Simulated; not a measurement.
# MgCr2P2O10: field-gradient calculation

The run: field-gradient calculation of MgCr2P2O10 (P1, 15 atoms in the cell). Method and program: DFT, r2SCAN, plane-wave PAW, default files, scalar-relativistic, frozen cores, no spin polarisation.

The structure derives from a Materials Project entry. It belongs to a series of runs on one base structure; here: functional r2SCAN. Figures and captions count atoms from 1; the log counts them from 0 in places.

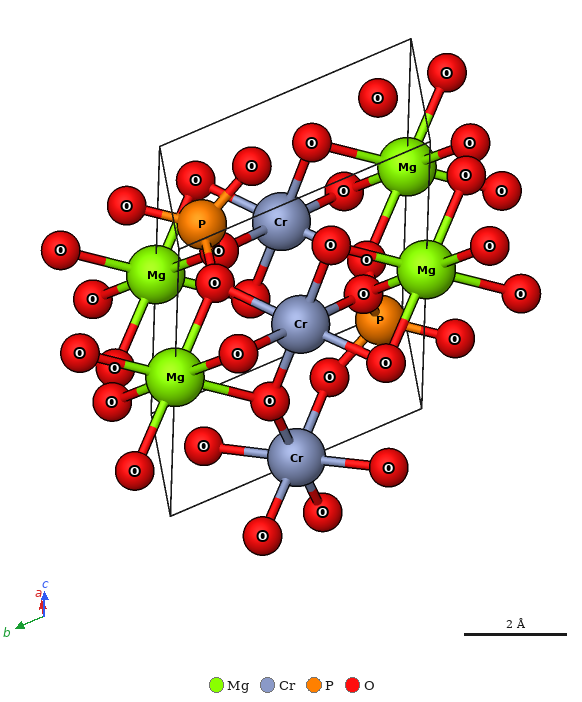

**Figure 1.** The input geometry (ball-and-stick view of the cell of the calculation, seen at an oblique angle; bonded neighbours outside the cell are drawn too).

**Results in brief**

| quantity | value |
| --- | --- |
| outcome | converged |
| space group (tolerance 0.01 Å) | P1 (1) |
| electrons treated | 108 |
| free energy | −15902.3651 eV |
| Fermi energy | 6.392 eV |
| pressure | −10.67 GPa |
| field gradient V_zz (10²¹ V/m²) | Mg 1.23, Cr −6.24, Cr −2.32, P −1.81, P −1.87, O 10.37, O 10.15, O 10.39 (the first 8 of 15 sites) |
| largest force (length of the vector), held atoms and coordinates included | 1.598 eV/Å |
| hardware | 1 thread of AMD EPYC (Zen 4), 64 GiB of memory available, shared host |
| wall time | 3.9 min |
| peak memory | 1.8 GiB |

The run has no spin polarisation, so a magnetic state may lie lower. The cell is under a tension of 10.7 GPa at this level, so it is not at its equilibrium volume.

**Input file**
```yaml
crystal:
  lattice:
    - [5.1253213687, 0.0, 0.0]
    - [-0.3335630084, 5.3600165738, 0.0]
    - [-2.2822114497, -2.4963819918, 6.1996606804]
  atoms:
    - { symbol: Mg, position: [0.007034, 0.999076, 0.517483] }
    - { symbol: Cr, position: [0.006216, 0.498675, 0.51432] }
    - { symbol: Cr, position: [0.009846, 0.497582, 0.013536] }
    - { symbol: P, position: [0.645433, 0.85242, 0.785287] }
    - { symbol: P, position: [0.369558, 0.145028, 0.248344] }
    - { symbol: O, position: [0.695128, 0.65354, 0.903756] }
    - { symbol: O, position: [0.771817, 0.767305, 0.60287] }
    - { symbol: O, position: [0.323577, 0.346433, 0.132278] }
    - { symbol: O, position: [0.239203, 0.227835, 0.428205] }
    - { symbol: O, position: [0.693959, 0.177739, 0.359491] }
    - { symbol: O, position: [0.256918, 0.850453, 0.103068] }
    - { symbol: O, position: [0.321037, 0.82107, 0.677192] }
    - { symbol: O, position: [0.762185, 0.14707, 0.929557] }
    - { symbol: O, position: [0.96282, 0.616453, 0.289732] }
    - { symbol: O, position: [0.053881, 0.381062, 0.744221] }
kpoints:
  mp_grid: { grid: [7, 7, 6] }
scf:
  occupations: { method: fermi_dirac, width: 0.05 }
hamiltonian:
  xc: r2scan
  pseudopotentials: { kind: paw, frozen_core: stored }
output:
  forces: true
  stress: true
  populations: true
  efg: { quadrupole_moments_barn: { Mg: 0.1994, Cr: -0.15, O: -0.02558 } }
```

Launch command:
```bash
dft run input.yaml --threads 1 --pin off --max-ram 3072MiB --backend cpu --events-out ev --progress --plain --runs-dir out
```

**Log**
```
Engine: dft, x86_64-unknown-linux-gnu
Pseudopotentials: kind: paw
Pseudopotential: Mg, paw, valence charge 10, recommended cutoff 500 eV (meta_gga), Mg.paw
Pseudopotential: Cr, paw, valence charge 14, recommended cutoff 500 eV (meta_gga), Cr.paw
Pseudopotential: P, paw, valence charge 5, recommended cutoff 500 eV (meta_gga), P.paw
Pseudopotential: O, paw, valence charge 6, recommended cutoff 500 eV (meta_gga), O.paw
Functional definition: r2SCAN
  parameter k0 = 0.174
  parameter k1 = 0.065
  parameter a1 = 4.9479
  exchange = r2scan_x(k0 = k0, k1 = k1, a1 = a1)
  correlation = r2scan_c
Crystal: 15 atoms, lattice volume = 170.316 Å³
Basis set: ecut = 500 eV, 4333 PW (Γ), exchange–correlation on 160×160×216 points (64 copies of the dense FFT grid, shifted against one another)
Bands: 69, of which v1, the nominal top of the filled ones, is band 54 counted from 1 (53 counted from 0)
Symmetry: 1 space group operations
Space group: P1 (ITA 1), of the structure as read, at distance tolerance 5.5e-5 Å
k-points: 148 of 294 (time reversal used)
Non-local potential: Mg, projectors of the file, l = 0: 3, l = 1: 2, l = 2: 1
Non-local potential: Cr, projectors of the file, l = 0: 3, l = 1: 2, l = 2: 3, l = 3: 1
Non-local potential: P, projectors of the file, l = 0: 2, l = 1: 2, l = 2: 2
Non-local potential: O, projectors of the file, l = 0: 2, l = 1: 2, l = 2: 1
PAW form: soft (Blöchl's): semilocal exchange-correlation on the pseudo side does not see the compensation charge
PAW frozen core: Mg, as the file was generated: the input asks for it (`frozen_core: stored`)
PAW frozen core: Cr, as the file was generated: the input asks for it (`frozen_core: stored`)
PAW frozen core: P, as the file was generated: the input asks for it (`frozen_core: stored`)
PAW frozen core: O, as the file was generated: the input asks for it (`frozen_core: stored`)
PAW one-centre angular grid: Mg, 302 points (default); XC on 224 Gauss nodes
PAW one-centre angular grid: Cr, 590 points (default); XC on 160 Gauss nodes
PAW one-centre angular grid: P, 302 points (default); XC on 160 Gauss nodes
PAW one-centre angular grid: O, 302 points (default); XC on 160 Gauss nodes
Initial density: superposition of atomic densities (neutral atoms: chi_scale 0, normalization atom), corrected by the library's trained network
Initial wavefunctions: pseudopotential atomic-orbital guess
Functional: x = r2scan, c = r2scan; τ floored in thin density (d = 2e-4 eV/Å³)
SCF iter   1: F=—  HF=-15902.266756 eV  |F-HF|=—  |Δ(HF+E_count)|=         —  Δρ=3.67e-2  dr2=2.73e0  dr2_τ=1.28e0  ethr=1.77e-3  ⟨swp⟩=7.2  Hψ=46539  notcnv=0  defer=490
preconditioner: auto → LDOS  [metal: Δε(μ)=0.000 eV  Ē_g=13.547 eV  σ=0.050 eV  W_gap=0.00  n_scr=38 (ndim 8)  ℏωp=26.1 eV  f_vac=0.107  D(μ)=14.22/eV (n_scr^D=176)  β→1.0]
SCF iter   2: F=—  HF=-15902.504160 eV  |F-HF|=—  |Δ(HF+E_count)|=   2.37e-1  Δρ=2.99e-2  dr2=1.32e0  dr2_τ=6.81e-2  ethr=1.77e-3  ⟨swp⟩=3.1  Hψ=20385  notcnv=0  defer=1025
SCF iter   3: F=—  HF=-15902.408201 eV  |F-HF|=—  |Δ(HF+E_count)|=   9.60e-2  Δρ=1.28e-2  dr2=3.30e-1  dr2_τ=1.08e-2  ethr=1.23e-3  ⟨swp⟩=2.1  Hψ=9957  notcnv=0  defer=1025
SCF iter   4: F=—  HF=-15902.385394 eV  |F-HF|=—  |Δ(HF+E_count)|=   2.28e-2  Δρ=8.83e-3  dr2=1.59e-1  dr2_τ=4.05e-3  ethr=3.06e-4  ⟨swp⟩=2.5  Hψ=10765  notcnv=0  defer=1025
SCF iter   5: F=—  HF=-15902.367862 eV  |F-HF|=—  |Δ(HF+E_count)|=   1.75e-2  Δρ=4.87e-3  dr2=3.50e-2  dr2_τ=1.51e-3  ethr=1.47e-4  ⟨swp⟩=2.0  Hψ=12688  notcnv=0  defer=1025
SCF iter   6: F=—  HF=-15902.364826 eV  |F-HF|=—  |Δ(HF+E_count)|=   3.04e-3  Δρ=1.68e-3  dr2=4.49e-3  dr2_τ=2.21e-4  ethr=3.24e-5  ⟨swp⟩=1.7  Hψ=11525  notcnv=0  defer=1025
SCF iter   7: F=—  HF=-15902.365006 eV  |F-HF|=—  |Δ(HF+E_count)|=   1.80e-4  Δρ=5.15e-4  dr2=2.57e-4  dr2_τ=2.46e-5  ethr=4.15e-6  ⟨swp⟩=1.8  Hψ=9829  notcnv=0  defer=1025
SCF iter   8: F=—  HF=-15902.365001 eV  |F-HF|=—  |Δ(HF+E_count)|=   4.51e-6  Δρ=3.30e-4  dr2=1.92e-4  dr2_τ=7.47e-6  ethr=2.38e-7  ⟨swp⟩=2.1  Hψ=14416  notcnv=0  defer=1025
SCF iter   9: F=—  HF=-15902.364995 eV  |F-HF|=—  |Δ(HF+E_count)|=   6.19e-6  Δρ=1.62e-4  dr2=4.91e-5  dr2_τ=1.63e-6  ethr=1.77e-7  ⟨swp⟩=1.1  Hψ=9207  notcnv=0  defer=1025
SCF iter  10: F=—  HF=-15902.365079 eV  |F-HF|=—  |Δ(HF+E_count)|=   8.37e-5  Δρ=9.59e-5  dr2=2.16e-5  dr2_τ=5.00e-7  ethr=4.54e-8  ⟨swp⟩=1.2  Hψ=9379  notcnv=0  defer=1025
SCF iter  11: F=—  HF=-15902.365079 eV  |F-HF|=—  |Δ(HF+E_count)|=   1.09e-8  Δρ=3.90e-5  dr2=3.79e-6  dr2_τ=9.98e-8  ethr=2.00e-8  ⟨swp⟩=1.3  Hψ=9529  notcnv=0  defer=1025
SCF iter  12: F=-15902.365079 eV  HF=-15902.365079 eV  |F-HF|=5.90e-8  |Δ(HF+E_count)|=   9.08e-9  Δρ=9.14e-6  dr2=8.92e-8  dr2_τ=1.09e-8  ethr=9.26e-11  ⟨swp⟩=14.5  Hψ=57267  notcnv=0
SCF 1 converged in 12 iterations: F = -15902.365079 eV  dr2 = 8.92e-8
  greatest PAW one-centre occupation: 1.000 electrons in one spin orbital (limit 2), on the Cr atom at site 2 (counted from 0), in its partial waves of l = 0
```

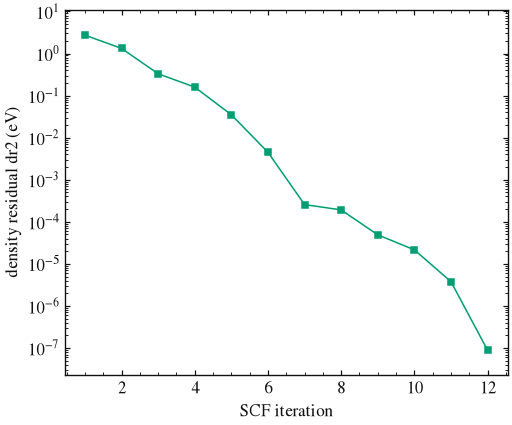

**Figure 2.** Convergence of the self-consistent field: density residual dr2 against the SCF iteration. The residual falls at every step.

```
SCF converged after 12 iterations
Free energy (F): -15902.365079 eV
Harris-Foulkes:  -15902.365079 eV  (|F-HF|=5.90e-8)
Internal energy: -15902.252128 eV  (E = F + TS)
E sigma→0 (E₀):  -15902.308603 eV
Entropy (-TS):   -0.112951 eV (-7.530 meV/atom)
Fermi energy:    6.392095 eV
--- Per-component energies (eV) ---
  E_band       = -1279.345510
  E_kinetic    = 2676.294964
  E_local      = -10110.129281  (includes V_loc(G=0)·N_el)
  E_nonlocal   = 778.061439
  E_hartree    = 3904.294039
  E_xc         = -1152.374162
  E_vxc        = -1628.480855  (∫ρ·V_xc dr)
  E_paw        = -5445.025557  (= ΣΔE_a)
  E_vpaw       = -907.711248  (= ΣTr[D̂ρ^β])
  E_aug_tail   = 0.010656  (compensation charges beyond the density's cutoff)
  E_vtau       = 104.026427  (kinetic-family band-sum trace: ∫τ·v_τ [+ j·A + Jᵃ·Aᵃ] dr)
  E_ewald      = -6553.384225
  E_smearing   = -0.112951  (= −TS)
  E_closure    = 0.000000  (closes the sum)
  Σ components = -15902.365079   (vs F -15902.365079, Δ=0.00e0)
--- Forces (eV/Å), atoms counted from 1 ---
  atom   1  Mg     0.01699084    -0.02311018    -0.02347726
  atom   2  Cr     0.04655012     0.07651640    -0.10468250
  atom   3  Cr    -0.02849879     0.01031259     0.00988360
  atom   4  P     -0.20654756    -0.56746870    -0.05748254
  atom   5  P      0.24539569     0.57692222     0.03816483
  atom   6  O      0.51175748     0.37738533    -0.06897962
  atom   7  O      0.05450418    -0.11789265     0.32399870
  atom   8  O     -0.49434809    -0.40568579    -0.01788045
  atom   9  O     -0.02369987     0.13187451    -0.28962766
  atom  10  O     -0.25391943     0.22613244    -0.05592106
  atom  11  O     -0.32770149    -0.26893426    -0.01823808
  atom  12  O      0.23983464    -0.20426413    -0.00297285
  atom  13  O      0.30327320     0.27475061     0.00212307
  atom  14  O      0.42630187    -1.53362294    -0.13683706
  atom  15  O     -0.50989974     1.44710180     0.40192567
  max |Σ_I F_I| component: 1.72e-5 eV/Å
--- Stress (GPa, compression-positive) ---
       -8.311885      -0.096460       1.425125
       -0.096467     -12.746607       1.531711
        1.425131       1.531684     -10.961943
  P = ⅓ Tr σ = -10.6735 GPa (-106.735 kbar)
--- PAW observables at the nuclei: V_zz in 10²¹ V/m², potentials from the cell's mean, atoms counted from 1 ---
  atom   1  Mg V_zz =    +1.229024   η = 0.8677   by run symmetry: allowed   C_q = +5.9257 MHz
            electrostatic potential = -1102.418334 V   contact ρ = none
  atom   2  Cr V_zz =    -6.241311   η = 0.3293   by run symmetry: allowed   C_q = +22.6371 MHz
            electrostatic potential = -2852.542935 V   contact ρ = none
  atom   3  Cr V_zz =    -2.316767   η = 0.7617   by run symmetry: allowed   C_q = +8.4029 MHz
            electrostatic potential = -2852.148839 V   contact ρ = none
  atom   4  P  V_zz =    -1.807402   η = 0.9567   by run symmetry: allowed
            electrostatic potential = -1488.632259 V   contact ρ = none
  atom   5  P  V_zz =    -1.871229   η = 0.7964   by run symmetry: allowed
            electrostatic potential = -1488.620984 V   contact ρ = none
  atom   6  O  V_zz =   +10.365304   η = 0.2396   by run symmetry: allowed   C_q = -6.4112 MHz
            electrostatic potential = -621.129039 V   contact ρ = none
  atom   7  O  V_zz =   +10.152940   η = 0.3362   by run symmetry: allowed   C_q = -6.2798 MHz
            electrostatic potential = -620.596526 V   contact ρ = none
  atom   8  O  V_zz =   +10.388788   η = 0.2484   by run symmetry: allowed   C_q = -6.4257 MHz
            electrostatic potential = -621.118775 V   contact ρ = none
  atom   9  O  V_zz =   +10.107502   η = 0.3469   by run symmetry: allowed   C_q = -6.2517 MHz
            electrostatic potential = -620.578471 V   contact ρ = none
  atom  10  O  V_zz =   +10.526149   η = 0.5016   by run symmetry: allowed   C_q = -6.5107 MHz
            electrostatic potential = -620.759901 V   contact ρ = none
  atom  11  O  V_zz =   +11.197744   η = 0.0568   by run symmetry: allowed   C_q = -6.9260 MHz
            electrostatic potential = -621.102083 V   contact ρ = none
  atom  12  O  V_zz =   +10.639700   η = 0.5156   by run symmetry: allowed   C_q = -6.5809 MHz
            electrostatic potential = -620.790914 V   contact ρ = none
  atom  13  O  V_zz =   +11.215273   η = 0.0582   by run symmetry: allowed   C_q = -6.9369 MHz
            electrostatic potential = -621.107110 V   contact ρ = none
  atom  14  O  V_zz =    +3.163451   η = 0.1482   by run symmetry: allowed   C_q = -1.9567 MHz
            electrostatic potential = -620.800254 V   contact ρ = none
  atom  15  O  V_zz =    +3.215949   η = 0.2602   by run symmetry: allowed   C_q = -1.9891 MHz
            electrostatic potential = -620.762271 V   contact ρ = none
--- Band table (eV; the first three rows and the last of 148) ---
  k-point 0: bands = ["-70.7383", "-69.5431", "-69.2321", "-39.7131", "-39.6436", "-39.6168", "-39.4683", "-39.2008", "-39.1747", "-35.8792", "-35.8501", "-35.8375", "-16.6941", "-16.3259", "-14.2948", "-14.1788", "-14.0998", "-13.9538", "-13.8748", "-13.8564", "-13.0457", "-12.4708", "-4.0884", "-3.3700", "-1.7080", "-1.2426", "-1.2040", "-0.8511", "-0.5181", "-0.1645", "-0.0580", "0.5620", "1.0742", "1.2932", "1.4128", "1.6450", "1.7917", "2.0139", "2.2749", "2.3056", "2.4827", "3.0978", "3.3114", "3.4979", "3.5564", "3.6648", "3.7299", "3.8529", "3.9920", "4.3099", "4.3683", "4.5534", "6.0782", "6.2067", "6.2707", "6.3118", "6.6377", "7.4428", "8.4559", "8.8281", "9.1157", "10.1957", "11.8749", "14.8561", "14.9979", "15.2775", "15.4216", "15.4989", "16.0199"]
  k-point 1: bands = ["-70.7383", "-69.5431", "-69.2321", "-39.7129", "-39.6422", "-39.6184", "-39.4684", "-39.2008", "-39.1747", "-35.8792", "-35.8501", "-35.8375", "-16.6715", "-16.3528", "-14.2815", "-14.1799", "-14.0971", "-13.9625", "-13.8912", "-13.8558", "-13.0019", "-12.5015", "-4.0615", "-3.4618", "-1.6172", "-1.2022", "-1.1560", "-0.8928", "-0.5631", "-0.2603", "0.0810", "0.6046", "1.1550", "1.3102", "1.3896", "1.6518", "1.8221", "1.8592", "2.1393", "2.2935", "2.5912", "3.0017", "3.3330", "3.3955", "3.5205", "3.6236", "3.6459", "3.8527", "4.1640", "4.2758", "4.3888", "4.5730", "6.1056", "6.2441", "6.3040", "6.3591", "6.7149", "7.3660", "8.5061", "8.8449", "9.0980", "10.0634", "12.0736", "14.6661", "15.0909", "15.2576", "15.4291", "15.4634", "16.1043"]
  k-point 2: bands = ["-70.7383", "-69.5431", "-69.2321", "-39.7125", "-39.6386", "-39.6223", "-39.4685", "-39.2008", "-39.1748", "-35.8792", "-35.8501", "-35.8375", "-16.6092", "-16.4237", "-14.2507", "-14.1839", "-14.0879", "-13.9958", "-13.9104", "-13.8563", "-12.8962", "-12.5838", "-3.9818", "-3.6517", "-1.4309", "-1.1142", "-1.0475", "-0.9777", "-0.6636", "-0.4543", "0.4352", "0.7064", "1.2259", "1.2814", "1.4111", "1.5540", "1.6599", "1.8591", "2.1092", "2.1900", "2.7679", "2.8889", "3.0732", "3.1624", "3.3918", "3.5494", "3.6234", "4.0254", "4.2121", "4.3904", "4.4214", "4.6183", "6.1433", "6.2390", "6.4440", "6.5457", "6.7931", "7.1664", "8.6789", "8.9013", "9.0680", "9.7201", "12.6043", "14.1538", "15.1628", "15.2764", "15.3808", "15.4449", "16.1815"]
  k-point 147: bands = ["-70.7383", "-69.5431", "-69.2321", "-39.7129", "-39.6421", "-39.6184", "-39.4684", "-39.2007", "-39.1745", "-35.8798", "-35.8501", "-35.8375", "-16.4943", "-16.3660", "-14.5702", "-14.2786", "-14.0810", "-13.9416", "-13.8781", "-13.8442", "-12.9434", "-12.5190", "-3.3838", "-3.2922", "-1.9263", "-1.2244", "-0.9367", "-0.7894", "-0.6315", "-0.3736", "0.2364", "0.5662", "1.0696", "1.2346", "1.3025", "1.4691", "1.8498", "2.1326", "2.2623", "2.3232", "2.5052", "2.6964", "2.9927", "3.2720", "3.3113", "3.6066", "3.7270", "3.8474", "3.9327", "4.0888", "4.2388", "4.4728", "6.1175", "6.3297", "6.3603", "6.5234", "6.7349", "7.3549", "8.5551", "8.6967", "8.8937", "10.1408", "13.4424", "14.7192", "14.9964", "15.1568", "15.3152", "15.9094", "16.1353"]
--- Löwdin populations: 15 sites ---
  site symbol       q [e]
     0     Mg      8.3470
     1     Cr     12.7132
     2     Cr     12.5979
     3      P      2.7614
     4      P      2.7599
     5      O      6.7241
     6      O      6.8735
     7      O      6.7233
     8      O      6.8729
     9      O      6.8488
    10      O      6.7567
    11      O      6.8522
    12      O      6.7586
    13      O      6.6673
    14      O      6.6692
  spilling = 0.009943 (of n_electrons = 108.000000)
```

**File populations.tsv**
```
# site	symbol	l	j	q
# orbitals = lowdin
# n_electrons = 108.000000
# spilling = 0.009943
0	Mg	0_2S	-	1.995165
0	Mg	0_3S	-	0.352246
0	Mg	1_2P	-	5.999608
1	Cr	0_3S	-	1.991721
1	Cr	0_4S	-	0.367569
1	Cr	1_3P	-	5.989562
1	Cr	2_3D	-	4.364376
2	Cr	0_3S	-	1.993376
2	Cr	0_4S	-	0.373360
2	Cr	1_3P	-	5.988651
2	Cr	2_3D	-	4.242562
3	P	0_3S	-	0.767367
3	P	1_3P	-	1.994069
4	P	0_3S	-	0.766757
4	P	1_3P	-	1.993172
5	O	0_2S	-	1.720384
5	O	1_2P	-	5.003666
6	O	0_2S	-	1.720183
6	O	1_2P	-	5.153294
7	O	0_2S	-	1.719495
7	O	1_2P	-	5.003788
8	O	0_2S	-	1.719374
8	O	1_2P	-	5.153549
9	O	0_2S	-	1.716455
9	O	1_2P	-	5.132337
10	O	0_2S	-	1.703384
10	O	1_2P	-	5.053355
11	O	0_2S	-	1.716628
11	O	1_2P	-	5.135530
12	O	0_2S	-	1.703849
12	O	1_2P	-	5.054792
13	O	0_2S	-	1.808684
13	O	1_2P	-	4.858601
14	O	0_2S	-	1.805618
14	O	1_2P	-	4.863609
```

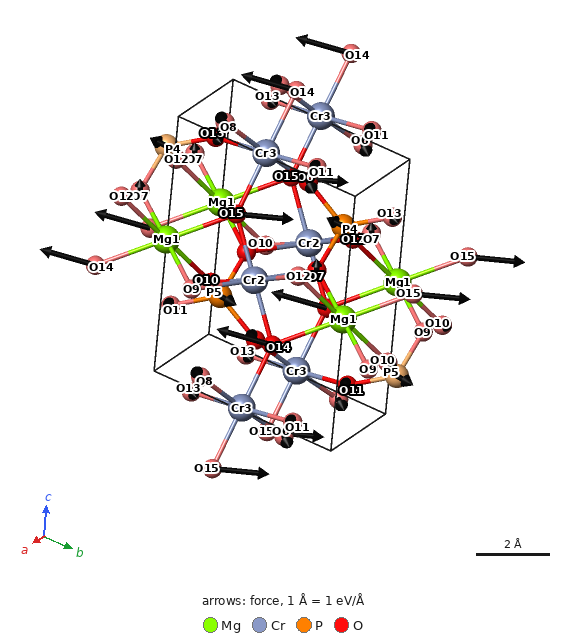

**Figure 3.** Forces on the atoms as black arrows (ball-and-stick view of the cell of the calculation, seen slightly off an axis; neighbours outside the cell are drawn fainter; atoms are numbered from 1 in the order of the input); the smallest are left out. The largest act on O14 (1.60 eV/Å); O15 (1.59 eV/Å); O6, O8 (0.64 eV/Å); P5 (0.63 eV/Å), among others. The geometry is not a stationary point of this energy.
